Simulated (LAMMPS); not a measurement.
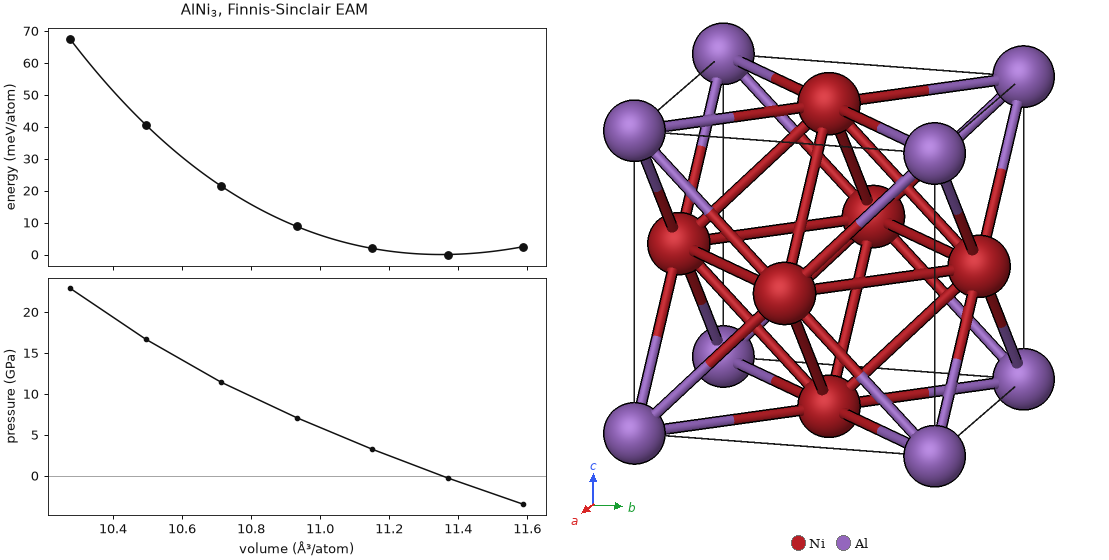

Caption: Energy and pressure against volume for AlNi₃, space group Pm-3m (No. 221). The conventional cell is drawn beside the plot.

A third-order Birch–Murnaghan fit gives V0 = 11.35 Å³/atom, B0 = 167 GPa and B′ = 6.3. The energy is 67.51 meV/atom at volume 10.28 Å³/atom and 2.49 meV/atom at 11.59 Å³/atom; the lowest computed point is at volume 11.37 Å³/atom (−0.09 meV/atom), in a single well. The pressure falls from 22.90 GPa at volume 10.28 Å³/atom to −3.47 GPa at 11.59 Å³/atom, and changes sign near 11.35 Å³/atom.

Calculation (LAMMPS 22 Jul 2025 update 4): interatomic potential or force field; energies at scaled volumes of the given cell, shape and fractions fixed unless a setting frees them, counted from the fit's minimum, third-order Birch-Murnaghan fit.

- method: Finnis-Sinclair EAM
- potentials: NiAlH_jea.eam.fs

Cell as given: a = 3.523 Å, b = 3.523 Å, c = 3.523 Å, α = 90.00°, β = 90.00°, γ = 90.00°; 4 atoms.

Input file:
```
units metal
atom_style atomic
boundary p p p
atom_modify map array
read_data data.AlNi3
pair_style eam/fs
pair_coeff * * NiAlH_jea.eam.fs Ni Al
neighbor 2.0 bin
neigh_modify every 1 delay 0 check yes one 10000 page 200000
thermo_style custom step temp pe ke etotal press pxx pyy pzz pyz pxz pxy lx ly lz xy xz yz fmax
thermo_modify norm no format float %.10g
thermo 1
dump d all custom 1 dump.txt id type xsu ysu zsu fx fy fz
dump_modify d sort id format float %.9g
run 0
undump d
thermo 0
thermo_style custom step pe press vol pxx pyy pzz pyz pxz pxy fmax
thermo_modify norm no format float %.10g
change_box all x scale 0.979586108716 y scale 0.979586108716 z scale 0.979586108716 xy final $(xy*0.979586108716) xz final $(xz*0.979586108716) yz final $(yz*0.979586108716) remap units box
run 0
print "eos $(vol/atoms:%.8f) $(pe/atoms:%.9f) $(press:%.4f)"
change_box all x scale 1.007042485551 y scale 1.007042485551 z scale 1.007042485551 xy final $(xy*1.007042485551) xz final $(xz*1.007042485551) yz final $(yz*1.007042485551) remap units box
run 0
print "eos $(vol/atoms:%.8f) $(pe/atoms:%.9f) $(press:%.4f)"
change_box all x scale 1.006896769663 y scale 1.006896769663 z scale 1.006896769663 xy final $(xy*1.006896769663) xz final $(xz*1.006896769663) yz final $(yz*1.006896769663) remap units box
run 0
print "eos $(vol/atoms:%.8f) $(pe/atoms:%.9f) $(press:%.4f)"
change_box all x scale 1.006756961724 y scale 1.006756961724 z scale 1.006756961724 xy final $(xy*1.006756961724) xz final $(xz*1.006756961724) yz final $(yz*1.006756961724) remap units box
run 0
print "eos $(vol/atoms:%.8f) $(pe/atoms:%.9f) $(press:%.4f)"
change_box all x scale 1.006622709560 y scale 1.006622709560 z scale 1.006622709560 xy final $(xy*1.006622709560) xz final $(xz*1.006622709560) yz final $(yz*1.006622709560) remap units box
run 0
print "eos $(vol/atoms:%.8f) $(pe/atoms:%.9f) $(press:%.4f)"
change_box all x scale 1.006493688448 y scale 1.006493688448 z scale 1.006493688448 xy final $(xy*1.006493688448) xz final $(xz*1.006493688448) yz final $(yz*1.006493688448) remap units box
run 0
print "eos $(vol/atoms:%.8f) $(pe/atoms:%.9f) $(press:%.4f)"
change_box all x scale 1.006369598483 y scale 1.006369598483 z scale 1.006369598483 xy final $(xy*1.006369598483) xz final $(xz*1.006369598483) yz final $(yz*1.006369598483) remap units box
run 0
print "eos $(vol/atoms:%.8f) $(pe/atoms:%.9f) $(press:%.4f)"
```

Launched with:
```bash
lmp -in in.lammps -log none -nocite
```

Timing: the LAMMPS run behind this took 0.1 s on one thread of Arm Neoverse V1. The host was shared with other jobs, which can slow a run.
